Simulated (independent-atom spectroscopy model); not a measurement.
# TaSeS: spectra and optical constants from atomic data

Ahead of a measurement on TaSeS, estimate its electron mean free paths and its attenuation of X-rays.

Method: independent atoms, textbook formulas over atomic cross sections; no chemical shifts or fine structure; level and line energies, yields and scattering factors come from tables; computed with independent-atom spectroscopy model, version 2.

## Step 1: What is given

* formula: TaSeS
* density: 7.421 g/cm³ (from a DFT-relaxed cell)
* molar mass: 291.98 g/mol
* atoms per volume: 45.9 per nm³

```
element  atoms (%)  mass (%)
     Ta       33.3      62.0
     Se       33.3      27.0
      S       33.3      11.0
```

## Step 2: Inelastic and elastic paths

Model: electron mean free paths: inelastic by TPP-2M with the stated gap parameter, elastic and transport from Dirac partial-wave cross sections of free atoms, attenuation length as the inelastic path times 1 - 0.738 albedo.

Settings:

```json
{
  "elements": ["Ta", "Se", "S"],
  "counts": [1, 1, 1],
  "density": 7.421,
  "electron_energy": [117.0, 300.0, 500.0, 1000.0, 2000.0, 2830.0, 5000.0, 10000.0],
  "valence_electrons": 17,
  "tpp_gap_parameter": 0.0
}
```

Units: density in g/cm³, electron_energy in eV, tpp_gap_parameter in eV.

Result record (digits trimmed):

```text
{
  "status": "converged",
  "inelastic [nm]": [0.52914, 0.84257, 1.1764, 1.9414, 3.3183, 4.3805, 6.9773, 12.468],
  "elastic [nm]": [0.32517, 0.54242, 0.71851, 1.0439, 1.5433, 1.895, 2.6831, 4.1933],
  "transport [nm]": [1.2745, 2.0875, 2.8811, 5.3533, 11.88, 18.604, 40.504, 111.27],
  "albedo": [0.29337, 0.28756, 0.28993, 0.26613, 0.21833, 0.19059, 0.14695, 0.10076],
  "attenuation_length [nm]": [0.41458, 0.66376, 0.92469, 1.5601, 2.7837, 3.7644, 6.2206, 11.541],
  "plasmon_energy [eV]": 18.931
}
```

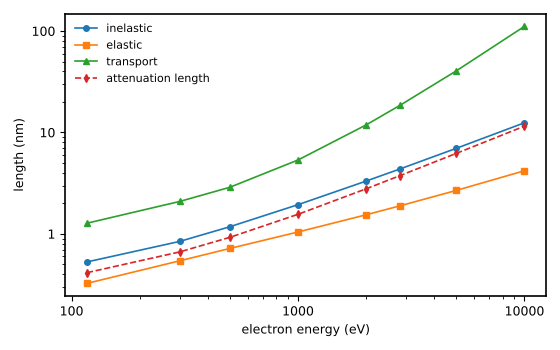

Mean free paths and the attenuation length against electron energy.

## Step 3: Attenuation of hard X-rays

Model: mass attenuation by the mixture rule over the Elam, Ravel and Sieber tables (photoabsorption, coherent and incoherent scattering); narrow-beam half-value layer.

Settings:

```json
{
  "elements": ["Ta", "Se", "S"],
  "counts": [1, 1, 1],
  "density": 7.421,
  "photon_energy": [1.63, 17.1, 20, 30, 40, 50, 80, 150, 238.0, 661.7]
}
```

Units: density in g/cm³, photon_energy in keV.

Result record (digits trimmed):

```text
{
  "status": "converged",
  "mass_attenuation [cm^2/g]": [2097.1, 79.99, 53.023, 18.107, 8.4058, 4.6532, 5.0255, 1.0383, 0.36832, 0.087154],
  "half_value_layer [mm]": [0.00044538, 0.011677, 0.017616, 0.051584, 0.11112, 0.20073, 0.18586, 0.89955, 2.5359, 10.717],
  "photo_share [%]": [99.603, 97.672, 97.073, 94.7, 92.026, 89.092, 94.071, 83.974, 67.388, 21.76],
  "coherent_share [%]": [0.39617, 2.2268, 2.7626, 4.7453, 6.6964, 8.5251, 3.6882, 5.9559, 7.2476, 4.372],
  "incoherent_share [%]": [0.00051761, 0.10127, 0.16403, 0.5548, 1.2776, 2.3825, 2.2409, 10.071, 25.364, 73.868]
}
```

With the share that passes 1 mm:

```
energy (keV)  μ/ρ (cm²/g)  μ (1/cm)  half-value layer (mm)  through 1 mm
       1.630         2100     15600               4.45e-04       < 1e-13
       17.10         80.0       594                 0.0117       < 1e-13
       20.00         53.0       393                 0.0176       < 1e-13
       30.00         18.1       134                 0.0516       1.5e-06
       40.00         8.41      62.4                  0.111        0.0020
       50.00         4.65      34.5                  0.201         0.032
       80.00         5.03      37.3                  0.186         0.024
       150.0         1.04      7.71                  0.900          0.46
       238.0        0.368      2.73                   2.54          0.76
       661.7       0.0872     0.647                   10.7          0.94
```

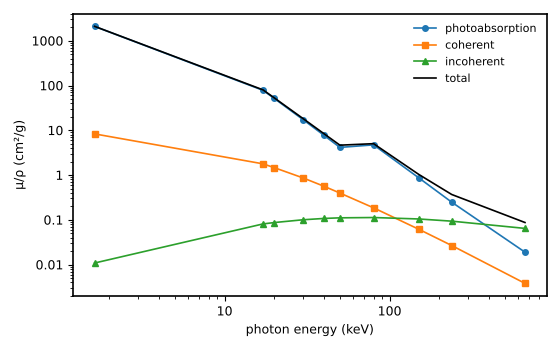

Mass attenuation by process at the energies asked; the lines only join the points, and edges between them don't show.

## Step 4: Results

| quantity | value |
| --- | --- |
| inelastic path at 1000 eV | 1.94 nm |
| attenuation length there | 1.56 nm |
| free-electron plasmon energy | 18.9 eV |
| half-value layer at 1.630 and 661.7 keV | 4.45e-04 and 10.7 mm |

**Reading.** At 1000 eV, 95 % of a signal at normal exit comes from the top 4.7 nm (three attenuation lengths). Above that the inelastic path grows about as energy to the power 0.81. With the gap parameter at zero the paths are too short if the compound is an insulator. Compton scattering overtakes photoabsorption between 238.0 and 661.7 keV. μ/ρ rises across an edge between 50 and 80 keV. Independent atoms give no chemical shifts, near-edge structure or detector effects.
